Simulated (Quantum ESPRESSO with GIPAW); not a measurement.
# Chemical-shift anisotropy of ¹³C in Li₂CO₃

Li₂CO₃ in the monoclinic space group C2/c. GIPAW with PBEsol, as programmed for Quantum ESPRESSO, gave the shielding tensors, with the atoms as given. A straight line, fitted to 4 measured shifts of other solids with a scatter of 0.8 ppm, turns shielding into shift; the zero is tetramethylsilane. The plot shows what the C site would give in a powder that doesn't spin, from the shielding tensor alone; couplings to other nuclei are left out, and 1.4 ppm of broadening is added.

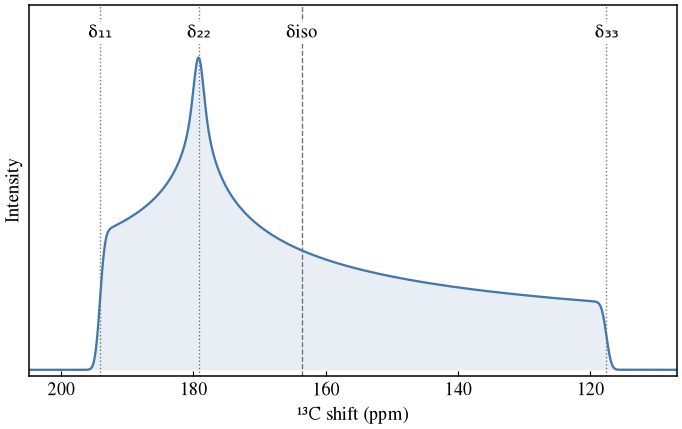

Each C atom has three O at 1.27 to 1.29 Å. The pattern's two ends give δ₁₁ = 194.1 ppm and δ₃₃ = 117.5 ppm, its peak δ₂₂ = 179.2 ppm. The span is 76.6 ppm; the mean of the three, 163.6 ppm, is where the line stands under fast magic-angle spinning. The most shielded direction (δ₃₃) stands at right angles to the plane of the three O neighbours.

Values given without a source come from calculations.

Measured cost of this study's runs, whether or not they are used above (PBEsol, Li2CO3, 12 atoms, k-mesh 4×4×3, cutoff 55 Ry), all on 4 MPI ranks of AMD EPYC 7R43 (Zen 3), shared host:

| program | run | wall time |
| --- | --- | --- |
| Quantum ESPRESSO's pw.x | SCF | 2.4 min |
| Quantum ESPRESSO's gipaw.x | NMR shieldings | 14 min |

Each time is that of one step. Some steps read the files of earlier runs, which need not all be listed here.

[This study's Quantum ESPRESSO runs used a patched development version (8.0dev).]
